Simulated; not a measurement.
# C3H3CuO2: trial inputs and their diagnosis

3 inputs were typed for C3H3CuO2. Each is run as it stands; the log then has to tell whether the result can be used.

Computed with an electronic-structure code, Gaussian basis. Level: the settings change from run to run.

### Step 1. The molecule

The geometry comes from an earlier relaxation with PBE0-D4 in a triple-zeta def2 set; it is a stationary point, not always the lowest conformer.

SMILES `C1=C[O][Cu-][O+]=C1`, 9 atoms, charge 0, spin multiplicity 1.

Atoms are counted from 1 here; the program's logs count them from 0.

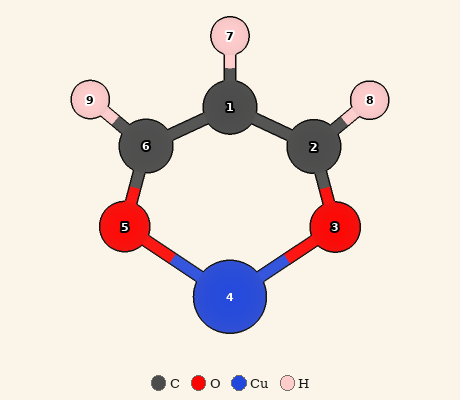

The geometry (carbon dark grey, oxygen red, copper blue, hydrogen pink); atoms are numbered from 1 in the order of the file.

### Step 2. Try 1

Contents of in.yaml:

```yaml
crystal:
  periodic: [false, false, false]
  atoms:
    - {symbol: C, position_ang: [0.545858, 0.215842, 0.385349]}
    - {symbol: C, position_ang: [0.639096, -1.200895, 0.004686]}
    - {symbol: O, position_ang: [-0.186648, -1.831706, -0.689336]}
    - {symbol: Cu, position_ang: [-1.676904, -0.674847, -1.243751]}
    - {symbol: O, position_ang: [-1.463848, 1.123689, -0.568325]}
    - {symbol: C, position_ang: [-0.373305, 1.185656, 0.118800]}
    - {symbol: H, position_ang: [1.364858, 0.547246, 1.038462]}
    - {symbol: H, position_ang: [1.469569, -1.725526, 0.362678]}
    - {symbol: H, position_ang: [-0.232142, 2.173899, 0.544984]}
basis:
  gaussian: {orbitals: LANL2DZ}
magnetization: {spin_polarized: true, initial_magnetization: 0}
hamiltonian: {xc: {name: revPBE}}
output: {forces: true}
```

Launch:

```sh
$ dft run in.yaml --threads 4 --pin off --events-out ev --progress --plain --max-ram 11315MiB
```

What it wrote:

```text
Error: <dir> can't be read: No such file or directory (os error 2)
```

It took 0.05 s on 4 threads of Arm Neoverse V1, shared host.

**Diagnosis.** The program refused the input before any cycle. It says: «<dir> can't be read: No such file or directory (os error 2)» The program finds no basis under the name given. What to do: choose a basis that the program's library holds for every element. Its coordinates are also moved off the relaxed structure.

### Step 3. Try 2

Contents of in.yaml:

```yaml
crystal:
  periodic: [false, false, false]
  atoms:
    - {symbol: C, position_ang: [1.135311, 0.414310, 0.769583]}
    - {symbol: C, position_ang: [1.205699, -2.042624, 0.072650]}
    - {symbol: O, position_ang: [-0.278862, -3.343181, -1.276674]}
    - {symbol: Cu, position_ang: [-3.097481, -1.293665, -2.299451]}
    - {symbol: O, position_ang: [-2.803830, 2.005863, -1.110842]}
    - {symbol: C, position_ang: [-0.702385, 2.162665, 0.240509]}
    - {symbol: H, position_ang: [2.535013, 1.064893, 1.904218]}
    - {symbol: H, position_ang: [2.786769, -3.148188, 0.808026]}
    - {symbol: H, position_ang: [-0.471565, 4.096472, 1.089149]}
basis:
  gaussian: {orbitals: cc-pVTZ, point_charges: [{charge: 1.00, position_ang: [6.198, 0.563, 0.342]}]}
hamiltonian: {xc: {name: RPBE}, pseudopotentials: {relativity: none}}
scf: {lower_state_search: light}
output: {forces: true}
```

The command is unchanged.

What it wrote, cut to the lines that bear on the results:

```text
Functional definition: RPBE
  name "RPBE"
  cite "Hammer, Hansen & Nørskov, Phys. Rev. B 59, 7413 (1999) doi:10.1103/PhysRevB.59.7413"
  cite "Perdew, Burke & Ernzerhof, Phys. Rev. Lett. 77, 3865 (1996) doi:10.1103/PhysRevLett.77.3865"
[...]
1537 factors; their error is unknown
[...]
mean field -51863.55261423 eV, -1905.9504041944 hartree, gradient 3.6e-6 eV, S^2 0.000000; 8 other end points of the search recorded, 0 dependent functions left out
[...]
reference -51863.55267750 eV, -1905.9504065195 hartree; 33, 33 occupied and 227, 227 virtual orbitals, 1537 factors
Total energy: -51863.55267750 eV, -1905.9504065195 hartree
Atom 0 at     1.135311     0.414310     0.769583 Å, force     0.980094     0.523385     0.794746 eV/Å
Atom 1 at     1.205699    -2.042624     0.072650 Å, force     0.024587    -1.663932    -0.361119 eV/Å
Atom 2 at    -0.278862    -3.343181    -1.276674 Å, force     1.664215     1.943311     1.645742 eV/Å
Atom 3 at    -3.097481    -1.293665    -2.299451 Å, force     0.486044     0.317091     0.411737 eV/Å
Atom 4 at    -2.803830     2.005863    -1.110842 Å, force     2.171107    -0.336875     1.222055 eV/Å
Atom 5 at    -0.702385     2.162665     0.240509 Å, force    -0.908984     1.217332    -0.034868 eV/Å
Atom 6 at     2.535013     1.064893     1.904218 Å, force    -1.968757    -0.987658    -1.673892 eV/Å
Atom 7 at     2.786769    -3.148188     0.808026 Å, force    -1.976315     1.256729    -0.986982 eV/Å
Atom 8 at    -0.471565     4.096472     1.089149 Å, force    -0.371984    -2.250717    -1.059637 eV/Å
Dipole moment:    -1.366058    -0.229122    -0.788799 e Å
```

Run time: 20 s. Hardware: 4 threads of Arm Neoverse V1, shared host; peak memory 0.39 GiB.

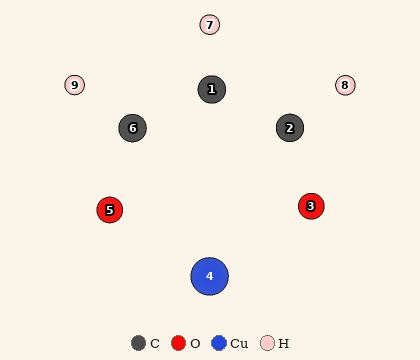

The geometry of this input.

**Diagnosis.** The run converged, but a converged run isn't a right one. The coordinates are in bohr but typed as ångström. The shortest distance is 1.92 Å (C1–H7), against 1.08 Å in the relaxed molecule. Its energy is no property of the relaxed molecule. Cure: take the coordinates from the file in ångström, and remove the point charge.

### Step 4. Try 3

Contents of in.yaml:

```yaml
crystal:
  periodic: [true, true, true]
  atoms:
    - {symbol: C, position_ang: [0.557357, 0.261500, 0.449328]}
    - {symbol: C, position_ang: [0.645620, -1.101291, 0.021893]}
    - {symbol: O, position_ang: [-0.187316, -1.811947, -0.697233]}
    - {symbol: Cu, position_ang: [-1.569056, -0.686825, -1.252648]}
    - {symbol: O, position_ang: [-1.443881, 1.152670, -0.595624]}
    - {symbol: C, position_ang: [-0.410506, 1.161391, 0.093998]}
    - {symbol: H, position_ang: [1.338735, 0.545370, 1.039033]}
    - {symbol: H, position_ang: [1.526113, -1.637536, 0.387391]}
    - {symbol: H, position_ang: [-0.156896, 2.230192, 0.573008]}
basis:
  gaussian: {orbitals: cc-pVDZ}
total_charge: 1
magnetization: {spin_polarized: true, initial_magnetization: 1}
hamiltonian: {xc: {name: B3LYP}, dispersion: d3bj, pseudopotentials: {relativity: scalar}}
output: {forces: true}
```

Launched as before.

What it wrote:

```text
Error: YAML parse error: error: line 2 column 3: crystal: missing field `lattice` (a structure is typed as `lattice` and `atoms`, a molecule's as `atoms` in Å alone, or read from a run's directory, `checkpoint`)
 --> <input>:2:3
  |
1 | crystal:
2 |   periodic: [true, true, true]
  |   ^ crystal: missing field `lattice` (a structure is typed as `lattice` and `atoms`, a molecule's as `atoms` in Å alone, or read from a run's directory, `checkpoint`)
3 |   atoms:
4 |     - {symbol: C, position_ang: [0.557357, 0.261500, 0.449328]}
  |
```

Wall time 0.05 s (4 threads of Arm Neoverse V1, shared host).

Diagnosis: The program refused the input. The molecule is marked periodic without a cell. It also asks for charge 1 and multiplicity 2, another species or state than the molecule above. Its coordinates are also moved off the relaxed structure (shortest distance 1.02 Å, against 1.08 Å), and have to be restored too. Fix: set periodic to false, or give a lattice, and set charge and spin to those of the species named.

### Step 5. Summary

```csv
try,level,ended,cause,time
1,revPBE/LANL2DZ,refused,the program finds no basis under the name given,0.05 s
2,RPBE/cc-pVTZ,converged,the coordinates are in bohr but typed as ångström,20 s
3,B3LYP/cc-pVDZ,refused,the molecule is marked periodic without a cell,0.05 s
```

2 refused, 1 converged. A refusal costs next to no computing time. The dangerous case is the input that converges on a wrong geometry, charge, spin, basis or grid: often only a look at the input shows it.
